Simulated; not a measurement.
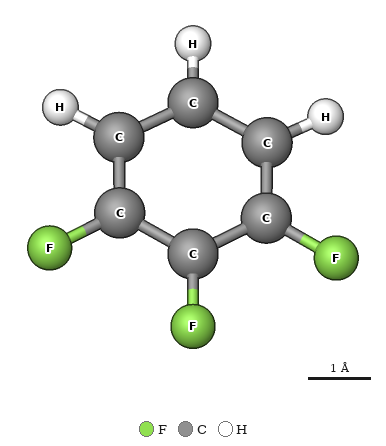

Fig. 1: The input geometry (ball-and-stick view, seen at a tilt). Bond lengths as drawn: C–C 1.38 to 1.39 Å, C–F 1.33 Å and C–H 1.08 Å.

Molecular dynamics of C6H3F3 (part 1 of 2)

System: C6H3F3.
Method: RKS revPBE-d3bjatm/def2-SVP.

The geometry comes from this level: PBE0-D4/def2-TZVP.

### Input file
```yaml
crystal:
  periodic: [false, false, false]
  atoms:
    - {symbol: F, position_ang: [0.542093, -1.683361, 2.024505]}
    - {symbol: C, position_ang: [0.300079, -0.866892, 1.002901]}
    - {symbol: C, position_ang: [0.993939, -1.002089, -0.182771]}
    - {symbol: C, position_ang: [0.716870, -0.134279, -1.227514]}
    - {symbol: C, position_ang: [-0.241571, 0.857910, -1.092230]}
    - {symbol: C, position_ang: [-0.922496, 0.973641, 0.102962]}
    - {symbol: F, position_ang: [-1.848047, 1.914877, 0.265129]}
    - {symbol: C, position_ang: [-0.662504, 0.117495, 1.161308]}
    - {symbol: F, position_ang: [-1.322464, 0.237957, 2.304227]}
    - {symbol: H, position_ang: [1.738243, -1.783306, -0.267807]}
    - {symbol: H, position_ang: [1.255998, -0.232674, -2.161151]}
    - {symbol: H, position_ang: [-0.472941, 1.545522, -1.895459]}
basis:
  gaussian: {orbitals: def2-SVP}
hamiltonian: {xc: {name: revPBE}, dispersion: d3bjatm}
md: {timestep: 0.5 fs, n_steps: 50, ensemble: nvt_langevin, temperature: 1000, initial_velocities: maxwell_boltzmann, friction: 0.01, seed: 914}
```

Machine: 4 threads of Arm Neoverse V2, 23 GiB of memory available, shared host.

Command:
```bash
dft run in.yaml --threads 4 --pin off --events-out ev --progress --plain --max-ram 11315MiB
```

### Output
```
Functional definition: revPBE
  name "revPBE"
  cite "Zhang & Yang, Phys. Rev. Lett. 80, 890 (1998) doi:10.1103/PhysRevLett.80.890"
  cite "Perdew, Burke & Ernzerhof, Phys. Rev. Lett. 77, 3865 (1996) doi:10.1103/PhysRevLett.77.3865"
  parameter kappa = 1.245
  parameter beta = 0.06672455060314922
  exchange = pbe_x(kappa = kappa, mu = beta*pi^2/3)
  correlation = pbe_c(beta = beta)
1566 factors; their error is unknown
mean field evaluation 1: about -14396.7111 eV, gradient 5.8e1 eV
mean field evaluation 2: about -14381.9843 eV, gradient 9.2e1 eV
mean field evaluation 4: about -14405.4477 eV, gradient 6.8e0 eV
mean field evaluation 8: about -14405.5750 eV, gradient 1.7e-1 eV
mean field evaluation 16: about -14405.4614 eV, gradient 1.1e-3 eV
mean field -14405.46142658 eV, -529.3909430542 hartree, gradient 2.1e-5 eV, S^2 0.000000; 0 other end points of the search recorded, 0 dependent functions left out
the calculation of the forces begins
reference -14405.46145707 eV, -529.3909441748 hartree; 33, 33 occupied and 108, 108 virtual orbitals, 1566 factors
md step     0: t =     0.00 fs  T =   916.7 K  F+E_penalty+E_count = -14406.26777548 eV  E_kin = 1.421860 eV  (30 SCF iters)
these checks for a lower state are left out or cut short: starts, cluster_reference, orbital_swaps, neighbouring_geometries, increment
1566 factors; their error is unknown
mean field -14405.39619903 eV, -529.3885459860 hartree, gradient 2.7e-5 eV, S^2 0.000000; 0 other end points of the search recorded, 0 dependent functions left out
the calculation of the forces begins
reference -14405.39622929 eV, -529.3885470981 hartree; 33, 33 occupied and 108, 108 virtual orbitals, 1566 factors
md step     1: t =     0.50 fs  T =   888.7 K  F+E_penalty+E_count = -14406.20378093 eV  E_kin = 1.378461 eV  (32 SCF iters, 3 dispersion substeps)
[... from here on the SCF iterations and repeated set-up lines of each step are left out, up to the last step ...]
md step     2: t =     1.00 fs  T =   869.9 K  F+E_penalty+E_count = -14406.09400717 eV  E_kin = 1.349374 eV  (31 SCF iters, 3 dispersion substeps)
md step     3: t =     1.50 fs  T =   809.8 K  F+E_penalty+E_count = -14405.97272769 eV  E_kin = 1.256156 eV  (31 SCF iters, 3 dispersion substeps)
md step     4: t =     2.00 fs  T =   760.6 K  F+E_penalty+E_count = -14405.87013257 eV  E_kin = 1.179779 eV  (32 SCF iters, 3 dispersion substeps)
md step     5: t =     2.50 fs  T =   777.1 K  F+E_penalty+E_count = -14405.80714585 eV  E_kin = 1.205343 eV  (31 SCF iters, 3 dispersion substeps)
md step     6: t =     3.00 fs  T =   770.1 K  F+E_penalty+E_count = -14405.78228912 eV  E_kin = 1.194455 eV  (32 SCF iters, 3 dispersion substeps)
md step     7: t =     3.50 fs  T =   716.8 K  F+E_penalty+E_count = -14405.76367503 eV  E_kin = 1.111917 eV  (33 SCF iters, 3 dispersion substeps)
md step     8: t =     4.00 fs  T =   667.2 K  F+E_penalty+E_count = -14405.72270463 eV  E_kin = 1.034844 eV  (34 SCF iters, 3 dispersion substeps)
md step     9: t =     4.50 fs  T =   643.5 K  F+E_penalty+E_count = -14405.64761641 eV  E_kin = 0.998151 eV  (34 SCF iters, 3 dispersion substeps)
md step    10: t =     5.00 fs  T =   562.8 K  F+E_penalty+E_count = -14405.55007279 eV  E_kin = 0.873016 eV  (33 SCF iters, 3 dispersion substeps)
md step    11: t =     5.50 fs  T =   511.7 K  F+E_penalty+E_count = -14405.44565950 eV  E_kin = 0.793707 eV  (32 SCF iters, 3 dispersion substeps)
md step    12: t =     6.00 fs  T =   424.2 K  F+E_penalty+E_count = -14405.35292014 eV  E_kin = 0.657990 eV  (34 SCF iters, 3 dispersion substeps)
md step    13: t =     6.50 fs  T =   373.9 K  F+E_penalty+E_count = -14405.29271670 eV  E_kin = 0.579894 eV  (33 SCF iters, 3 dispersion substeps)
md step    14: t =     7.00 fs  T =   393.9 K  F+E_penalty+E_count = -14405.27792116 eV  E_kin = 0.610987 eV  (34 SCF iters, 3 dispersion substeps)
md step    15: t =     7.50 fs  T =   427.6 K  F+E_penalty+E_count = -14405.29984223 eV  E_kin = 0.663189 eV  (34 SCF iters, 3 dispersion substeps)
md step    16: t =     8.00 fs  T =   485.7 K  F+E_penalty+E_count = -14405.34460391 eV  E_kin = 0.753311 eV  (34 SCF iters, 3 dispersion substeps)
md step    17: t =     8.50 fs  T =   559.8 K  F+E_penalty+E_count = -14405.41046310 eV  E_kin = 0.868270 eV  (34 SCF iters, 3 dispersion substeps)
md step    18: t =     9.00 fs  T =   617.7 K  F+E_penalty+E_count = -14405.49052097 eV  E_kin = 0.958059 eV  (54 SCF iters, 3 dispersion substeps)
md step    19: t =     9.50 fs  T =   689.8 K  F+E_penalty+E_count = -14405.56934184 eV  E_kin = 1.069886 eV  (34 SCF iters, 3 dispersion substeps)
md step    20: t =    10.00 fs  T =   784.5 K  F+E_penalty+E_count = -14405.62611339 eV  E_kin = 1.216790 eV  (34 SCF iters, 3 dispersion substeps)
md step    21: t =    10.50 fs  T =   746.4 K  F+E_penalty+E_count = -14405.63143058 eV  E_kin = 1.157751 eV  (34 SCF iters, 3 dispersion substeps)
md step    22: t =    11.00 fs  T =   689.1 K  F+E_penalty+E_count = -14405.57504276 eV  E_kin = 1.068848 eV  (34 SCF iters, 3 dispersion substeps)
md step    23: t =    11.50 fs  T =   603.4 K  F+E_penalty+E_count = -14405.47678492 eV  E_kin = 0.935969 eV  (34 SCF iters, 3 dispersion substeps)
md step    24: t =    12.00 fs  T =   539.5 K  F+E_penalty+E_count = -14405.37359900 eV  E_kin = 0.836857 eV  (34 SCF iters, 3 dispersion substeps)
md step    25: t =    12.50 fs  T =   537.5 K  F+E_penalty+E_count = -14405.30076088 eV  E_kin = 0.833739 eV  (34 SCF iters, 3 dispersion substeps)
md step    26: t =    13.00 fs  T =   489.4 K  F+E_penalty+E_count = -14405.28027150 eV  E_kin = 0.759083 eV  (34 SCF iters, 3 dispersion substeps)
md step    27: t =    13.50 fs  T =   505.8 K  F+E_penalty+E_count = -14405.31051333 eV  E_kin = 0.784601 eV  (34 SCF iters, 3 dispersion substeps)
md step    28: t =    14.00 fs  T =   516.5 K  F+E_penalty+E_count = -14405.35627890 eV  E_kin = 0.801141 eV  (33 SCF iters, 3 dispersion substeps)
md step    29: t =    14.50 fs  T =   533.9 K  F+E_penalty+E_count = -14405.38442793 eV  E_kin = 0.828179 eV  (34 SCF iters, 3 dispersion substeps)
md step    30: t =    15.00 fs  T =   534.7 K  F+E_penalty+E_count = -14405.38889709 eV  E_kin = 0.829365 eV  (34 SCF iters, 3 dispersion substeps)
md step    31: t =    15.50 fs  T =   496.7 K  F+E_penalty+E_count = -14405.36953186 eV  E_kin = 0.770504 eV  (34 SCF iters, 3 dispersion substeps)
md step    32: t =    16.00 fs  T =   504.9 K  F+E_penalty+E_count = -14405.33500042 eV  E_kin = 0.783158 eV  (34 SCF iters, 3 dispersion substeps)
md step    33: t =    16.50 fs  T =   485.2 K  F+E_penalty+E_count = -14405.30148985 eV  E_kin = 0.752627 eV  (34 SCF iters, 3 dispersion substeps)
md step    34: t =    17.00 fs  T =   447.2 K  F+E_penalty+E_count = -14405.27610006 eV  E_kin = 0.693736 eV  (34 SCF iters, 3 dispersion substeps)
md step    35: t =    17.50 fs  T =   412.4 K  F+E_penalty+E_count = -14405.26655142 eV  E_kin = 0.639724 eV  (34 SCF iters, 3 dispersion substeps)
md step    36: t =    18.00 fs  T =   454.6 K  F+E_penalty+E_count = -14405.28184385 eV  E_kin = 0.705176 eV  (34 SCF iters, 3 dispersion substeps)
md step    37: t =    18.50 fs  T =   514.8 K  F+E_penalty+E_count = -14405.31234828 eV  E_kin = 0.798539 eV  (34 SCF iters, 3 dispersion substeps)
md step    38: t =    19.00 fs  T =   545.9 K  F+E_penalty+E_count = -14405.35248817 eV  E_kin = 0.846801 eV  (34 SCF iters, 3 dispersion substeps)
md step    39: t =    19.50 fs  T =   567.3 K  F+E_penalty+E_count = -14405.39729679 eV  E_kin = 0.879926 eV  (34 SCF iters, 3 dispersion substeps)
md step    40: t =    20.00 fs  T =   603.5 K  F+E_penalty+E_count = -14405.43753492 eV  E_kin = 0.936173 eV  (34 SCF iters, 3 dispersion substeps)
md step    41: t =    20.50 fs  T =   614.0 K  F+E_penalty+E_count = -14405.46741126 eV  E_kin = 0.952384 eV  (34 SCF iters, 3 dispersion substeps)
md step    42: t =    21.00 fs  T =   655.5 K  F+E_penalty+E_count = -14405.48052911 eV  E_kin = 1.016715 eV  (34 SCF iters, 3 dispersion substeps)
md step    43: t =    21.50 fs  T =   639.8 K  F+E_penalty+E_count = -14405.46819230 eV  E_kin = 0.992356 eV  (34 SCF iters, 3 dispersion substeps)
md step    44: t =    22.00 fs  T =   620.5 K  F+E_penalty+E_count = -14405.42705591 eV  E_kin = 0.962496 eV  (34 SCF iters, 3 dispersion substeps)
md step    45: t =    22.50 fs  T =   562.9 K  F+E_penalty+E_count = -14405.37329833 eV  E_kin = 0.873172 eV  (34 SCF iters, 3 dispersion substeps)
md step    46: t =    23.00 fs  T =   539.3 K  F+E_penalty+E_count = -14405.33412711 eV  E_kin = 0.836465 eV  (34 SCF iters, 3 dispersion substeps)
md step    47: t =    23.50 fs  T =   533.5 K  F+E_penalty+E_count = -14405.32727316 eV  E_kin = 0.827502 eV  (34 SCF iters, 3 dispersion substeps)
md step    48: t =    24.00 fs  T =   552.5 K  F+E_penalty+E_count = -14405.35765827 eV  E_kin = 0.857000 eV  (34 SCF iters, 3 dispersion substeps)
md step    49: t =    24.50 fs  T =   629.8 K  F+E_penalty+E_count = -14405.41378485 eV  E_kin = 0.976836 eV  (34 SCF iters, 3 dispersion substeps)
these checks for a lower state are left out or cut short: starts, cluster_reference, orbital_swaps, neighbouring_geometries, increment
1566 factors; their error is unknown
mean field -14404.68805366 eV, -529.3625221238 hartree, gradient 1.8e-5 eV, S^2 0.000000; 0 other end points of the search recorded, 0 dependent functions left out
the calculation of the forces begins
reference -14404.68808506 eV, -529.3625232778 hartree; 33, 33 occupied and 108, 108 virtual orbitals, 1566 factors
1566 factors; their error is unknown
mean field evaluation 416: about -14404.6880 eV, gradient 6.9e-2 eV
mean field -14404.68805366 eV, -529.3625221238 hartree, gradient 1.9e-5 eV, S^2 0.000000; 1 other end points of the search recorded, 0 dependent functions left out
the calculation of the forces begins
reference -14404.68808506 eV, -529.3625232778 hartree; 33, 33 occupied and 108, 108 virtual orbitals, 1566 factors
md step    50: t =    25.00 fs  T =   647.7 K  F+E_penalty+E_count = -14405.47315735 eV  E_kin = 1.004713 eV  (55 SCF iters, 3 dispersion substeps)
```

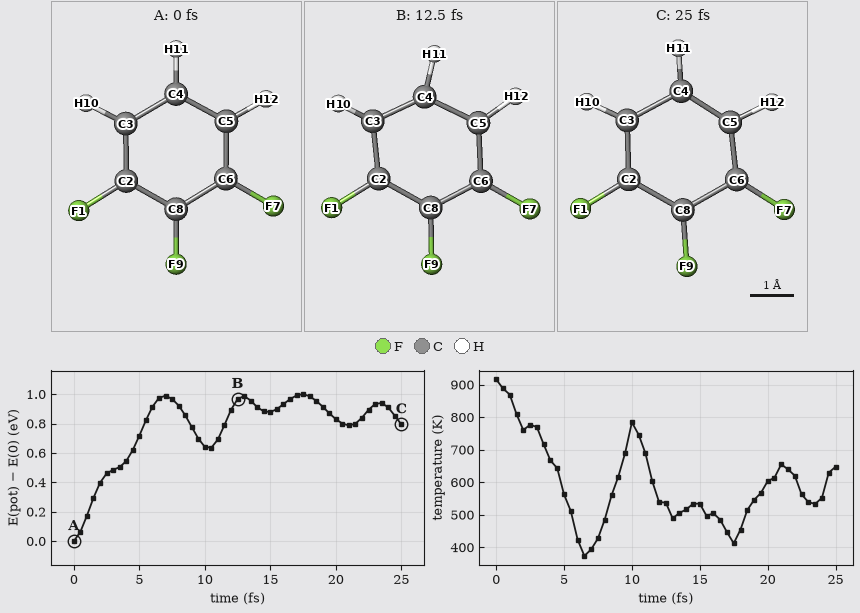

Fig. 2: Frames of the molecular dynamics (ball-and-stick, seen at a tilt) above the curves, on which the letters mark them. The trajectory kept here has 51 frames over 25 fs. The temperature starts at 917 K, ranges from 374 to 917 K and averages 544 K over the second half. The potential energy ends 0.795 eV above its first value. After an unweighted best fit of the last frame on the first, the root-mean-square displacement is 0.13 Å, and F7 has moved furthest (0.21 Å).

```
Total energy: -14405.47318875 eV, -529.3913753063 hartree
Atom 0 at     0.637221    -1.680650     2.109812 Å, force    -0.139739     0.005045     0.403205 eV/Å
Atom 1 at     0.379781    -0.903803     1.053032 Å, force    -1.533084     1.455992    -0.613400 eV/Å
Atom 2 at     1.099884    -1.126416    -0.154977 Å, force    -2.361390     3.243691     0.168975 eV/Å
Atom 3 at     0.776428    -0.225922    -1.260566 Å, force    -0.018031    -1.942916     2.510819 eV/Å
Atom 4 at    -0.212460     0.760273    -1.073224 Å, force    -0.874975     1.278645    -2.472679 eV/Å
Atom 5 at    -0.961908     1.072666     0.058527 Å, force     1.001503    -2.601269     2.858897 eV/Å
Atom 6 at    -1.895716     2.063389     0.249557 Å, force     1.215586    -1.209382    -0.807291 eV/Å
Atom 7 at    -0.700137     0.124720     1.155500 Å, force     0.387572     0.877386    -0.635373 eV/Å
Atom 8 at    -1.431388     0.365782     2.279946 Å, force     0.799956    -0.815019    -0.227960 eV/Å
Atom 9 at     1.897923    -1.821390    -0.111518 Å, force     1.022740    -1.125971    -0.327857 eV/Å
Atom 10 at     1.223546    -0.556481    -2.196917 Å, force    -0.012406     0.714632    -0.637829 eV/Å
Atom 11 at    -0.593795     1.309199    -1.955077 Å, force     0.512268     0.119165    -0.219508 eV/Å
Dipole moment:     0.239932    -0.121989    -0.398637 e Å
```

### Trajectory as extended XYZ (Å, eV, eV/Å), 17 of the 51 frames kept, from step=0 to step=50
```
12
Properties=species:S:1:pos:R:3:forces:R:3 step=0 time_fs=0.0 energy=-14406.26778 temperature=916.7
F     0.5421   -1.6834    2.0245    0.1476  -0.5065   0.6390
C     0.3001   -0.8669    1.0029    0.1780  -0.3546   0.2927
C     0.9939   -1.0021   -0.1828    0.3523  -0.2865  -0.1955
C     0.7169   -0.1343   -1.2275    0.2481  -0.0452  -0.4295
C    -0.2416    0.8579   -1.0922    0.0163   0.2192  -0.4428
C    -0.9225    0.9736    0.1030   -0.3090   0.3785  -0.0657
F    -1.8480    1.9149    0.2651   -0.5774   0.5850   0.1053
C    -0.6625    0.1175    1.1613   -0.1949   0.0356   0.3374
F    -1.3225    0.2380    2.3042   -0.4309   0.0786   0.7462
H     1.7382   -1.7833   -0.2678    0.3989  -0.4238  -0.0361
H     1.2560   -0.2327   -2.1612    0.3027  -0.0553  -0.5242
H    -0.4729    1.5455   -1.8955   -0.1317   0.3750  -0.4267
12
Properties=species:S:1:pos:R:3:forces:R:3 step=3 time_fs=1.5 energy=-14405.97273 temperature=809.8
F     0.5431   -1.6767    2.0127    0.1709  -0.9069   1.2564
C     0.3013   -0.8599    1.0047    0.5503  -0.5565  -0.0065
C     1.0146   -1.0284   -0.1732   -2.5630   3.1489  -0.3482
C     0.7139   -0.1340   -1.2114    0.5867  -1.1408   0.5766
C    -0.2459    0.8409   -1.0795    0.4185   0.3560  -0.9916
C    -0.9132    0.9792    0.0914   -1.2845   0.3360   1.7861
F    -1.8631    1.9243    0.2628    0.0501   0.0366  -0.0809
C    -0.6609    0.1166    1.1782    0.1627   0.7458  -1.6579
F    -1.3230    0.2467    2.2871   -0.9655   0.1143   1.8208
H     1.6651   -1.7919   -0.2924    2.5731  -2.8469  -0.2891
H     1.2212   -0.2431   -2.1389    0.6846  -0.0923  -1.2284
H    -0.4305    1.5046   -1.8938   -0.3840   0.8058  -0.8372
12
Properties=species:S:1:pos:R:3:forces:R:3 step=6 time_fs=3.0 energy=-14405.78229 temperature=770.1
F     0.5468   -1.6697    2.0032    0.1440  -1.1848   1.7333
C     0.3014   -0.8524    1.0040    0.9710  -0.9102  -0.1053
C     1.0347   -1.0524   -0.1648   -2.7091   3.5141  -0.7301
C     0.7121   -0.1376   -1.1944    1.2346  -2.0238   0.5507
C    -0.2512    0.8232   -1.0687    0.6214   1.0973  -2.3177
C    -0.9053    0.9873    0.0836   -2.0861   0.3195   3.2141
F    -1.8761    1.9335    0.2603    0.5063  -0.3344  -0.2116
C    -0.6600    0.1168    1.1922    0.6454   1.2656  -3.4964
F    -1.3230    0.2568    2.2703   -1.5762   0.1693   2.9833
H     1.6466   -1.8579   -0.3242    2.0150  -2.3076  -0.1544
H     1.1950   -0.2541   -2.1370    0.6442  -0.0744  -1.1526
H    -0.3995    1.4797   -1.9171   -0.4106   0.4696  -0.3132
```
